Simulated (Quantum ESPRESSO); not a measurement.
# BaTe: electron bands

BaTe in the cubic space group Fm3̄m, a = 6.986 Å. The plot shows bands calculated in Quantum ESPRESSO with the PBE functional (a plane-wave cutoff of 925 eV). Dots are the computed points. Zero is the top of the valence band.

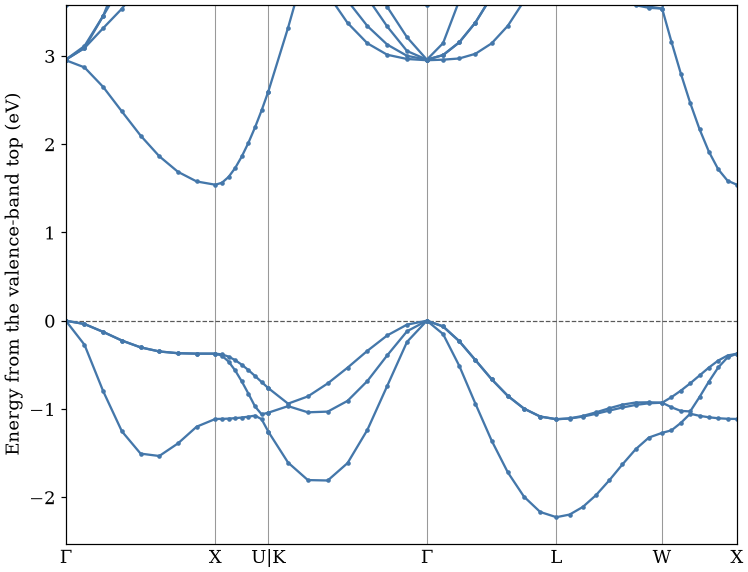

## Read from the plot

1. Where on the path does the valence band peak?
2. Where does the lowest empty state lie?
3. Is the gap on this path direct, and how large is it?

## Answers

1. At Γ.
2. At X.
3. Indirect, 1.54 eV; the smallest vertical gap is 1.91 eV.

Gaps from PBE tend to fall short of measured ones, often by a third or more. No spin–orbit coupling is included, which for Te changes the bands noticeably.

Wall times in the study that this comes from, which may hold more runs than are used here (Quantum ESPRESSO's pw.x, PBE, BaTe, 2 atoms, cutoff 68 Ry), all on 4 MPI ranks of Arm Neoverse V1, shared host:

| run | k-mesh | wall time |
| --- | --- | --- |
| SCF | 6×6×6 | 9.4 s |
| bands at fixed density | – | 7.4 s |

Each time is that of one step. Some steps read the files of earlier runs, which need not all be listed here.

[This study's Quantum ESPRESSO runs used version 7.5.]
